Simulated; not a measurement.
**Al₂H (doublet): the correlation ladder at distance Al1–H3 = 4.328 Å, cc-pVDZ**

Aim: climb from Hartree-Fock through coupled cluster and multireference methods for Al₂H (doublet) at one geometry and basis, and see what each rung misses.

Program: an electronic-structure code, Gaussian basis. Level of theory: cc-pVDZ, core rule «outside noble gas», up to 10 orbitals frozen. These are calculated values, not measurements.

The runs, in order: UHF; CCSD(T) on ROHF; CCSD(T) on UHF; BCCD(T) on ROHF; CISD; CCSDT(Q) on ROHF; CCSDT(Q) on UHF; CASSCF and MRCISD+Q, 3 electrons in 3 orbitals; CASSCF and NEVPT2, 3 electrons in 3 orbitals; CASSCF and MRCISD+Q, 7 electrons in 9 orbitals; CASSCF and NEVPT2, 7 electrons in 9 orbitals.

15 further runs of the same task are left out: 13 that didn't finish, 2 set aside as unsound or not needed.

## Step 1: The geometry

The geometry derives from a PBE0/def2-TZVP stationary point (not a proven minimum). One bond is set to the value named and the two fragments are kept rigid.

3 atoms, charge 0, spin multiplicity 2.

Atoms are counted from 1 here; the program's logs count them from 0.

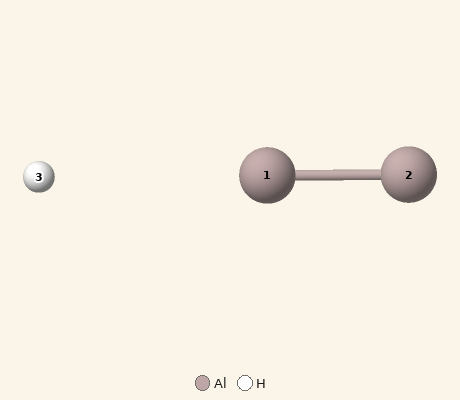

The structure; aluminium light grey, hydrogen white; atoms are numbered from 1 in the order of the file.

As a file:

```
atom   x (Å)   y (Å)    z (Å)
 Al1  0.0000  0.0000  -0.5504
 Al2  0.0000  0.0000  -3.2273
  H3  0.0000  0.0000   3.7776
```

In the tables R marks a restricted open-shell determinant and U an unrestricted one; 'valence' is the active space of 7 electrons in 9 orbitals; 'pair' is the active space of 3 electrons in 3 orbitals; energies count from the table's Hartree-Fock row.

## Step 2: UHF

Input file in.yaml:

```yaml
crystal:
  periodic: [false, false, false]
  atoms:
    - {symbol: Al, position_ang: [0.000000, 0.000000, -0.550354]}
    - {symbol: Al, position_ang: [0.000000, 0.000000, -3.227292]}
    - {symbol: H, position_ang: [0.000000, 0.000000, 3.777646]}
basis:
  gaussian: {orbitals: cc-pVDZ}
magnetization: {spin_polarized: true, initial_magnetization: 1}
hamiltonian: {xc: hf}
output: {orbitals: {seedname: orbitals}}
```

On the command line:

```sh
$ dft run in.yaml --threads 1 --pin off --events-out ev --progress --plain --max-ram 2393MiB
```

Standard output:

```text
Functional definition: HF
  name "HF"
  cite "Fock, Z. Phys. 61, 126 (1930) doi:10.1007/BF01340294"
  parent pbe
  exchange = exact_x
  correlation = 0
407 factors; integrals over basis functions are off by at most 6.9e-4 eV
mean field evaluation 1: about -13172.4691 eV, gradient 8.6e0 eV
mean field evaluation 2: about -13172.4739 eV, gradient 8.6e0 eV
mean field evaluation 4: about -13173.9516 eV, gradient 4.9e0 eV
mean field evaluation 8: about -13174.7452 eV, gradient 4.1e-1 eV
mean field evaluation 16: about -13177.6558 eV, gradient 1.3e0 eV
mean field evaluation 32: about -13177.7938 eV, gradient 6.6e-3 eV
mean field evaluation 64: about -13177.3759 eV, gradient 4.9e-2 eV
mean field evaluation 96: about -13176.8157 eV, gradient 3.1e-1 eV
mean field evaluation 128: about -13177.6893 eV, gradient 1.6e-4 eV
mean field evaluation 160: about -13177.5716 eV, gradient 2.2e0 eV
mean field evaluation 192: about -13177.7565 eV, gradient 3.1e-1 eV
mean field evaluation 224: about -13173.1301 eV, gradient 9.6e0 eV
mean field evaluation 256: about -13177.6674 eV, gradient 2.9e-1 eV
mean field evaluation 288: about -13176.5238 eV, gradient 4.6e0 eV
mean field evaluation 320: about -13174.3100 eV, gradient 5.6e0 eV
mean field evaluation 352: about -13176.3831 eV, gradient 1.8e-1 eV
mean field evaluation 384: about -13174.7314 eV, gradient 4.1e-1 eV
mean field evaluation 416: about -13174.7579 eV, gradient 3.7e-1 eV
mean field evaluation 448: about -13174.4045 eV, gradient 1.2e1 eV
mean field evaluation 480: about -13177.7388 eV, gradient 2.8e-1 eV
mean field -13177.79385412 eV, -484.2749919096 hartree, gradient 4.9e-6 eV, S^2 1.959010; 15 other end points of the search recorded, 0 dependent functions left out
reference -13177.79385412 eV, -484.2749919096 hartree; 14, 13 occupied and 27, 28 virtual orbitals, 407 factors
Total energy: -13177.79385412 eV, -484.2749919096 hartree
```

It took 1.7 s on 1 thread of Intel Xeon Platinum 8488C, shared host.

From the report: ⟨S²⟩ of the determinant 1.959 (pure doublet: 0.75). The determinant is far from a pure spin state, so its energy mixes those of several spin states (harmless only where they are near-degenerate, as at dissociation).

## Step 3: CCSD(T) on ROHF

Changes to in.yaml since step 2:

```diff
@@ -8,4 +8,3 @@
   gaussian: {orbitals: cc-pVDZ}
-magnetization: {spin_polarized: true, initial_magnetization: 1}
-hamiltonian: {xc: hf}
-output: {orbitals: {seedname: orbitals}}
+magnetization: {spin_polarized: false, initial_magnetization: 1}
+correlation: {method: ccsd_t, electrons: outside_noble_gas}
```

Launched as before.

Standard output (excerpt; [...] marks lines left out):

```text
Functional definition: HF
  name "HF"
  cite "Fock, Z. Phys. 61, 126 (1930) doi:10.1007/BF01340294"
  parent pbe
[...]
407 factors; integrals over basis functions are off by at most 6.9e-4 eV
[...]
mean field -13176.89789247 eV, -484.2420659262 hartree, gradient 8.0e-7 eV, S^2 0.750000; 15 other end points of the search recorded, 0 dependent functions left out
[...]
determinant -13176.89789247 eV, -484.2420659262 hartree, with singles and doubles -13180.15420715 eV, -484.3617332835 hartree
determinant -13176.38372902 eV, -484.2231707680 hartree, with singles and doubles -13180.00479897 eV, -484.3562426339 hartree
determinant -13174.68969078 eV, -484.1609160109 hartree, with singles and doubles -13179.61131042 eV, -484.3417821966 hartree
determinant -13173.52725425 eV, -484.1181972563 hartree, with singles and doubles -13177.38514231 eV, -484.2599720276 hartree
[...]
determinant -13176.89789247 eV, -484.2420659262 hartree, with singles and doubles -13180.15982920 eV, -484.3619398899 hartree
determinant -13176.38372902 eV, -484.2231707680 hartree, with singles and doubles -13180.01054904 eV, -484.3564539453 hartree
determinant -13174.68969078 eV, -484.1609160109 hartree, with singles and doubles -13180.16001918 eV, -484.3619468717 hartree
[...]
unrestricted determinant -13177.79385412 eV, -484.2749919096 hartree, S^2 1.9590
10 core orbitals not correlated: weight in the atoms' cores, before any rotation towards them, 1.000 or more for the frozen orbitals, at most 0.000 for the correlated occupied ones
reference -13176.89789247 eV, -484.2420659262 hartree; 4, 3 occupied and 27, 28 virtual orbitals, 407 factors
second order -2.26056367 eV of doubles, -0.00089770 eV of singles
cycle   1  -3.26193847 eV  change   -1.7e-6 eV  update   4.1e-6
perturbative correction -0.10085902 eV, -0.0037065008 hartree
Total energy: -13180.26068997 eV, -484.3656464547 hartree
```

Wall time 4.1 s (1 thread of Intel Xeon Platinum 8488C, shared host).

From the report: correlation -3.3628 eV; T1 0.017; largest double amplitude 0.14.

## Step 4: CCSD(T) on UHF

Changes to in.yaml since step 3:

```diff
@@ -8,3 +8,3 @@
   gaussian: {orbitals: cc-pVDZ}
-magnetization: {spin_polarized: false, initial_magnetization: 1}
+magnetization: {spin_polarized: true, initial_magnetization: 1}
 correlation: {method: ccsd_t, electrons: outside_noble_gas}
```

The command is unchanged.

Standard output (excerpt; [...] marks lines left out):

```text
Functional definition: HF
  name "HF"
  cite "Fock, Z. Phys. 61, 126 (1930) doi:10.1007/BF01340294"
  parent pbe
[...]
407 factors; integrals over basis functions are off by at most 6.9e-4 eV
[...]
mean field -13177.79385412 eV, -484.2749919096 hartree, gradient 3.1e-6 eV, S^2 1.959010; 34 other end points of the search recorded, 0 dependent functions left out
determinant -13177.79385412 eV, -484.2749919096 hartree, with singles and doubles -13180.48560868 eV, -484.3739120648 hartree
determinant -13177.74958383 eV, -484.2733650065 hartree, with singles and doubles -13180.69572917 eV, -484.3816338506 hartree
determinant -13177.68933172 eV, -484.2711507821 hartree, with singles and doubles -13180.49978118 eV, -484.3744328946 hartree
determinant -13177.67185573 eV, -484.2705085512 hartree, with singles and doubles -13180.48179663 eV, -484.3737719747 hartree
[...]
determinant -13177.67185573 eV, -484.2705085512 hartree, with singles and doubles -13180.48529484 eV, -484.3739005316 hartree
determinant -13177.37606990 eV, -484.2596386224 hartree, with singles and doubles -13180.50757518 eV, -484.3747193188 hartree
determinant -13177.19590733 eV, -484.2530177702 hartree, with singles and doubles -13180.26901684 eV, -484.3659524617 hartree
determinant -13177.10988310 eV, -484.2498564380 hartree, with singles and doubles -13180.31183419 eV, -484.3675259702 hartree
[...]
10 core orbitals not correlated: weight in the atoms' cores, before any rotation towards them, 1.000 or more for the frozen orbitals, at most 0.000 for the correlated occupied ones
reference -13177.74958383 eV, -484.2733650065 hartree; 4, 3 occupied and 27, 28 virtual orbitals, 407 factors
second order -2.11586407 eV of doubles, -0.00000000 eV of singles
cycle   1  -2.94585441 eV  change   -2.5e-6 eV  update   7.4e-6
perturbative correction -0.12053186 eV, -0.0044294640 hartree
Total energy: -13180.81597010 eV, -484.3860526233 hartree
```

It took 9.5 s on 1 thread of Intel Xeon Platinum 8488C, shared host.

From the report: ⟨S²⟩ of the determinant 1.780 (pure doublet: 0.75); correlation -3.0664 eV; T1 0.021; largest double amplitude 0.10. The determinant is far from a pure spin state, so its energy mixes those of several spin states (harmless only where they are near-degenerate, as at dissociation).

## Step 5: BCCD(T) on ROHF

Changes to in.yaml since step 4:

```diff
@@ -8,3 +8,3 @@
   gaussian: {orbitals: cc-pVDZ}
-magnetization: {spin_polarized: true, initial_magnetization: 1}
-correlation: {method: ccsd_t, electrons: outside_noble_gas}
+magnetization: {spin_polarized: false, initial_magnetization: 1}
+correlation: {method: bccd_t, electrons: outside_noble_gas}
```

Same command.

Standard output (excerpt; [...] marks lines left out):

```text
Functional definition: HF
  name "HF"
  cite "Fock, Z. Phys. 61, 126 (1930) doi:10.1007/BF01340294"
  parent pbe
[...]
407 factors; integrals over basis functions are off by at most 6.9e-4 eV
[...]
mean field -13176.89789247 eV, -484.2420659262 hartree, gradient 8.0e-7 eV, S^2 0.750000; 15 other end points of the search recorded, 0 dependent functions left out
[...]
determinant -13176.89789247 eV, -484.2420659262 hartree, with singles and doubles -13180.15420715 eV, -484.3617332835 hartree
determinant -13176.38372902 eV, -484.2231707680 hartree, with singles and doubles -13180.00479897 eV, -484.3562426339 hartree
determinant -13174.68969078 eV, -484.1609160109 hartree, with singles and doubles -13179.61131042 eV, -484.3417821966 hartree
determinant -13173.52725425 eV, -484.1181972563 hartree, with singles and doubles -13177.38514231 eV, -484.2599720276 hartree
[...]
determinant -13176.89789247 eV, -484.2420659262 hartree, with singles and doubles -13180.15982920 eV, -484.3619398899 hartree
determinant -13176.38372902 eV, -484.2231707680 hartree, with singles and doubles -13180.01054904 eV, -484.3564539453 hartree
determinant -13174.68969078 eV, -484.1609160109 hartree, with singles and doubles -13180.16001918 eV, -484.3619468717 hartree
[...]
unrestricted determinant -13177.79385412 eV, -484.2749919096 hartree, S^2 1.9590
10 core orbitals not correlated: weight in the atoms' cores, before any rotation towards them, 1.000 or more for the frozen orbitals, at most 0.000 for the correlated occupied ones
reference -13176.89789247 eV, -484.2420659262 hartree; 4, 3 occupied and 27, 28 virtual orbitals, 407 factors
second order -2.26056367 eV of doubles, -0.00089770 eV of singles
cycle   1  -3.26101010 eV  change    9.3e-4 eV  update   3.4e-3
[...]
cycle  10  -3.25967875 eV  change    2.7e-6 eV  update   6.0e-6
perturbative correction -0.10313635 eV, -0.0037901908 hartree
Total energy: -13180.26070756 eV, -484.3656471014 hartree
```

Wall time 4.1 s (1 thread of Intel Xeon Platinum 8488C, shared host).

From the report: correlation -3.3628 eV; largest double amplitude 0.14.

## Step 6: CISD

Changes to in.yaml since step 5:

```diff
@@ -9,2 +9,2 @@
 magnetization: {spin_polarized: false, initial_magnetization: 1}
-correlation: {method: bccd_t, electrons: outside_noble_gas}
+correlation: {active_space: {ras: {orbitals: [3, 1, 27], electrons: 7, max_holes: 2, max_particles: 2}, fixed_orbitals: true}}
```

Same command.

Standard output (excerpt; [...] marks lines left out):

```text
Functional definition: HF
  name "HF"
  cite "Fock, Z. Phys. 61, 126 (1930) doi:10.1007/BF01340294"
  parent pbe
[...]
407 factors; integrals over basis functions are off by at most 6.9e-4 eV
[...]
mean field -13176.89789247 eV, -484.2420659262 hartree, gradient 2.5e-6 eV, S^2 0.750000; 13 other end points of the search recorded, 0 dependent functions left out
reference -13176.89789247 eV, -484.2420659262 hartree; 14, 13 occupied and 27, 28 virtual orbitals, 407 factors
state -13179.88151680 eV, -484.3517120978 hartree
Total energy: -13179.88151680 eV, -484.3517120978 hartree
```

Wall time 1.2 s (1 thread of Intel Xeon Platinum 8488C, shared host).

From the report: 5,355 determinants.

## Step 7: CCSDT(Q) on ROHF

Changes to in.yaml since step 6:

```diff
@@ -9,2 +9,2 @@
 magnetization: {spin_polarized: false, initial_magnetization: 1}
-correlation: {active_space: {ras: {orbitals: [3, 1, 27], electrons: 7, max_holes: 2, max_particles: 2}, fixed_orbitals: true}}
+correlation: {method: ccsdt_q, electrons: outside_noble_gas}
```

Same command.

Standard output (excerpt; [...] marks lines left out):

```text
Functional definition: HF
  name "HF"
  cite "Fock, Z. Phys. 61, 126 (1930) doi:10.1007/BF01340294"
  parent pbe
[...]
723 factors; integrals over basis functions are off by at most 2.5e-7 eV
[...]
mean field -13176.89788906 eV, -484.2420658009 hartree, gradient 8.0e-7 eV, S^2 0.750000; 15 other end points of the search recorded, 0 dependent functions left out
[...]
determinant -13176.89788906 eV, -484.2420658009 hartree, with singles and doubles -13180.15423275 eV, -484.3617342243 hartree
determinant -13176.38374354 eV, -484.2231713013 hartree, with singles and doubles -13180.00482954 eV, -484.3562437575 hartree
determinant -13174.68971061 eV, -484.1609167396 hartree, with singles and doubles -13179.61134081 eV, -484.3417833134 hartree
determinant -13173.52726086 eV, -484.1181974990 hartree, with singles and doubles -13177.38517894 eV, -484.2599733735 hartree
[...]
determinant -13176.38374354 eV, -484.2231713013 hartree, with singles and doubles -13180.01057871 eV, -484.3564550356 hartree
determinant -13174.68971061 eV, -484.1609167396 hartree, with singles and doubles -13180.16005189 eV, -484.3619480737 hartree
unrestricted determinant -13177.79387284 eV, -484.2749925975 hartree, S^2 1.9590
10 core orbitals not correlated: weight in the atoms' cores, before any rotation towards them, 1.000 or more for the frozen orbitals, at most 0.000 for the correlated occupied ones
reference -13176.89788906 eV, -484.2420658009 hartree; 4, 3 occupied and 27, 28 virtual orbitals, 723 factors
second order -2.26061400 eV of doubles, -0.00089773 eV of singles
cycle   1  -2.86624682 eV  change   -6.0e-1 eV  update   1.0e-1
[...]
cycle  27  -3.42368498 eV  change    3.0e-9 eV  update   8.1e-7
perturbative correction -0.02553136 eV, -0.0009382602 hartree
WARN: in the space of 8 natural orbitals, full CI finds another state of this spin 0.181 eV below this run's state, or below the method's energy where it doesn't find this run's state
Total energy: -13180.34710541 eV, -484.3688221636 hartree
```

Wall time 9 s (1 thread of Intel Xeon Platinum 8488C, shared host).

From the report: correlation -3.4492 eV; T1 0.017; largest double amplitude 0.33. The report marks this result as in doubt.

## Step 8: CCSDT(Q) on UHF

Changes to in.yaml since step 7:

```diff
@@ -8,3 +8,3 @@
   gaussian: {orbitals: cc-pVDZ}
-magnetization: {spin_polarized: false, initial_magnetization: 1}
+magnetization: {spin_polarized: true, initial_magnetization: 1}
 correlation: {method: ccsdt_q, electrons: outside_noble_gas}
```

Same command.

Standard output (excerpt; [...] marks lines left out):

```text
Functional definition: HF
  name "HF"
  cite "Fock, Z. Phys. 61, 126 (1930) doi:10.1007/BF01340294"
  parent pbe
[...]
723 factors; integrals over basis functions are off by at most 2.5e-7 eV
[...]
mean field -13177.79387284 eV, -484.2749925975 hartree, gradient 3.1e-6 eV, S^2 1.959014; 37 other end points of the search recorded, 0 dependent functions left out
determinant -13177.79387284 eV, -484.2749925975 hartree, with singles and doubles -13180.48564026 eV, -484.3739132255 hartree
determinant -13177.74959870 eV, -484.2733655527 hartree, with singles and doubles -13180.69575540 eV, -484.3816348144 hartree
determinant -13177.68935766 eV, -484.2711517353 hartree, with singles and doubles -13180.49981866 eV, -484.3744342721 hartree
determinant -13177.67187136 eV, -484.2705091257 hartree, with singles and doubles -13180.48182383 eV, -484.3737729742 hartree
[...]
determinant -13177.37609127 eV, -484.2596394080 hartree, with singles and doubles -13180.50759912 eV, -484.3747201988 hartree
determinant -13177.11002824 eV, -484.2498617719 hartree, with singles and doubles -13180.31046904 eV, -484.3674758020 hartree
determinant -13177.10990975 eV, -484.2498574174 hartree, with singles and doubles -13180.31186698 eV, -484.3675271754 hartree
10 core orbitals not correlated: weight in the atoms' cores, before any rotation towards them, 1.000 or more for the frozen orbitals, at most 0.000 for the correlated occupied ones
reference -13177.74959870 eV, -484.2733655527 hartree; 4, 3 occupied and 27, 28 virtual orbitals, 723 factors
second order -2.11588530 eV of doubles, -0.00000000 eV of singles
cycle   1  -2.65408502 eV  change   -5.4e-1 eV  update   9.5e-2
[...]
cycle  60  -3.10996268 eV  change    2.1e-8 eV  update   4.7e-7
perturbative correction -0.00736486 eV, -0.0002706535 hartree
Total energy: -13180.86692623 eV, -484.3879252266 hartree
```

It took 19 s on 1 thread of Intel Xeon Platinum 8488C, shared host.

From the report: ⟨S²⟩ of the determinant 1.780 (pure doublet: 0.75); correlation -3.1173 eV; T1 0.023; largest double amplitude 0.13. The determinant is far from a pure spin state, so its energy mixes those of several spin states (harmless only where they are near-degenerate, as at dissociation).

## Step 9: CASSCF and MRCISD+Q, 3 electrons in 3 orbitals

Changes to in.yaml since step 8:

```diff
@@ -8,3 +8,3 @@
   gaussian: {orbitals: cc-pVDZ}
-magnetization: {spin_polarized: true, initial_magnetization: 1}
-correlation: {method: ccsdt_q, electrons: outside_noble_gas}
+magnetization: {spin_polarized: false, initial_magnetization: 1}
+correlation: {method: fic_mrcisd_q, electrons: outside_noble_gas, active_space: {window: {electrons: 3, orbitals: 3}}}
```

The command is unchanged.

Standard output (excerpt; [...] marks lines left out):

```text
Functional definition: HF
  name "HF"
  cite "Fock, Z. Phys. 61, 126 (1930) doi:10.1007/BF01340294"
  parent pbe
[...]
407 factors; integrals over basis functions are off by at most 6.9e-4 eV
[...]
mean field -13176.89789247 eV, -484.2420659262 hartree, gradient 2.5e-6 eV, S^2 0.750000; 13 other end points of the search recorded, 0 dependent functions left out
reference -13176.89789247 eV, -484.2420659262 hartree; 14, 13 occupied and 27, 28 virtual orbitals, 407 factors
state -13177.61633478 eV, -484.2684681938 hartree
contracted CI cycle   1: correlation 0.00000000 eV, 0.0000000000 hartree, residual 8.47e0 eV
contracted CI cycle   2: correlation -2.76508770 eV, -0.1016150987 hartree, residual 1.60e0 eV
contracted CI cycle   3: correlation -2.88086107 eV, -0.1058696915 hartree, residual 5.21e-1 eV
contracted CI cycle   4: correlation -2.89274536 eV, -0.1063064314 hartree, residual 1.78e-1 eV
contracted CI cycle   5: correlation -2.89385291 eV, -0.1063471329 hartree, residual 7.10e-2 eV
contracted CI cycle   6: correlation -2.89403123 eV, -0.1063536860 hartree, residual 2.69e-2 eV
contracted CI cycle   7: correlation -2.89406442 eV, -0.1063549056 hartree, residual 1.04e-2 eV
contracted CI cycle   8: correlation -2.89406862 eV, -0.1063550601 hartree, residual 4.68e-3 eV
contracted CI cycle   9: correlation -2.89406936 eV, -0.1063550872 hartree, residual 1.85e-3 eV
contracted CI cycle  10: correlation -2.89406949 eV, -0.1063550919 hartree, residual 6.71e-4 eV
state -13177.61633478 eV, -484.2684681938 hartree; corrected -13180.91623858 eV, -484.3897374218 hartree
Total energy: -13180.91623858 eV, -484.3897374218 hartree
```

Wall time 1.4 s (1 thread of Intel Xeon Platinum 8488C, shared host).

From the report: 5 determinants; active occupations 1.11, 1.00, 0.89.

## Step 10: CASSCF and NEVPT2, 3 electrons in 3 orbitals

Changes to in.yaml since step 9:

```diff
@@ -9,2 +9,2 @@
 magnetization: {spin_polarized: false, initial_magnetization: 1}
-correlation: {method: fic_mrcisd_q, electrons: outside_noble_gas, active_space: {window: {electrons: 3, orbitals: 3}}}
+correlation: {method: sc_nevpt2, electrons: outside_noble_gas, active_space: {window: {electrons: 3, orbitals: 3}}}
```

Same command.

Standard output (excerpt; [...] marks lines left out):

```text
Functional definition: HF
  name "HF"
  cite "Fock, Z. Phys. 61, 126 (1930) doi:10.1007/BF01340294"
  parent pbe
[...]
407 factors; integrals over basis functions are off by at most 6.9e-4 eV
[...]
mean field -13176.89789247 eV, -484.2420659262 hartree, gradient 2.5e-6 eV, S^2 0.750000; 13 other end points of the search recorded, 0 dependent functions left out
reference -13176.89789247 eV, -484.2420659262 hartree; 14, 13 occupied and 27, 28 virtual orbitals, 407 factors
state -13177.61633478 eV, -484.2684681938 hartree
state -13177.61633478 eV, -484.2684681938 hartree; corrected -13179.94093587 eV, -484.3538957084 hartree
Total energy: -13179.94093587 eV, -484.3538957084 hartree
```

Wall time 1.2 s (1 thread of Intel Xeon Platinum 8488C, shared host).

From the report: 5 determinants; active occupations 1.11, 1.00, 0.89.

(Continued in part 2 of 2.)
